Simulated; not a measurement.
# Se_F in InF₃ by PBEsol and r²SCAN

Se on an F site (Se_F) in InF₃ (R3̄c), in a supercell of 64 atoms, run with PBEsol and with r²SCAN, both on PBEsol geometries, the first with 2 × 2 × 2 k-points, the second with 1 × 1 × 1 k-points. Chemical potentials are those of the pure elements in each functional. For F that is the F-rich limit. Other conditions shift all charge states alike, by an amount that depends on the compounds of Se too. Each panel has its own valence edge at zero. The table lists the levels that lie inside the gap in both.

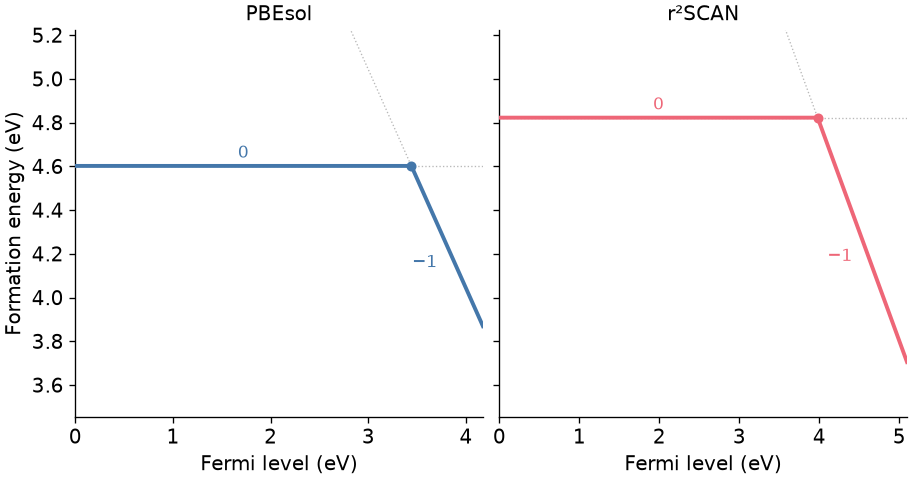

```
level above the valence edge (eV)  PBEsol  r²SCAN
                          ε(0/−1)    3.44    3.98
                              gap    4.17    5.10
```

The gap opens from 4.17 eV in PBEsol to 5.10 eV in r²SCAN. Through the gap the lowest state goes 0 → −1 in both. ε(0/−1) moves up by 0.54 eV, counted from each one's valence edge. Under these conditions the neutral defect costs 4.60 eV in PBEsol and 4.82 eV in r²SCAN. The k-points differ too, so differences of a tenth of an eV needn't come from the functional. Charge states from 0 to −1 were run. Dotted lines continue the other charge states.

Unless a measurement is named, the values are calculated.

Measured cost of this study's runs, whether or not they are used above, all on 4 threads of Arm Neoverse V1, shared host:

| run | level | formula | atoms | charge | k-mesh | cutoff | wall time |
| --- | --- | --- | --- | --- | --- | --- | --- |
| relaxation of atoms | PBEsol | In16SeF47 | 64 | -1 | 1×1×1 | 420 eV | 2.2 min |
| relaxation of atoms | PBEsol, spin-polarised | In16SeF47 | 64 | 0 | 1×1×1 | 420 eV | 4.4 min |
| relaxation of atoms and bands | PBEsol | InF3 | 8 | 0 | 2×2×2 | 420 eV | 5.1 s |
| SCF, from a saved state | PBEsol | In16SeF47 | 64 | -1 | 2×2×2 | 420 eV | 2.5 min |
| SCF, from a saved state | PBEsol, spin-polarised | In16SeF47 | 64 | 0 | 2×2×2 | 420 eV | 4.7 min |
| SCF and fields at the nuclei, from a saved state | PBEsol, spin-polarised | In16SeF47 | 64 | 0 | 2×2×2 | 420 eV | 4 min |
| SCF and bands | PBEsol | InF3 | 8 | 0 | 4×4×4 | 420 eV | 4.6 s |
| place-levels (post-processing) | PBEsol | In16SeF47 | 64 | 0 | – | – | 0.22 s |
| SCF | r2SCAN | In16SeF47 | 64 | -1 | 1×1×1 | 500 eV | 45 s |
| SCF | r2SCAN, spin-polarised | In16SeF47 | 64 | 0 | 1×1×1 | 500 eV | 2.1 min |
| SCF and bands | r2SCAN | InF3 | 8 | 0 | 2×2×2 | 500 eV | 7.8 s |
| place-levels (post-processing) | r2SCAN | In16SeF47 | 64 | 0 | – | – | 0.15 s |

Each time is that of one step. Some steps read the files of earlier runs, which need not all be listed here.
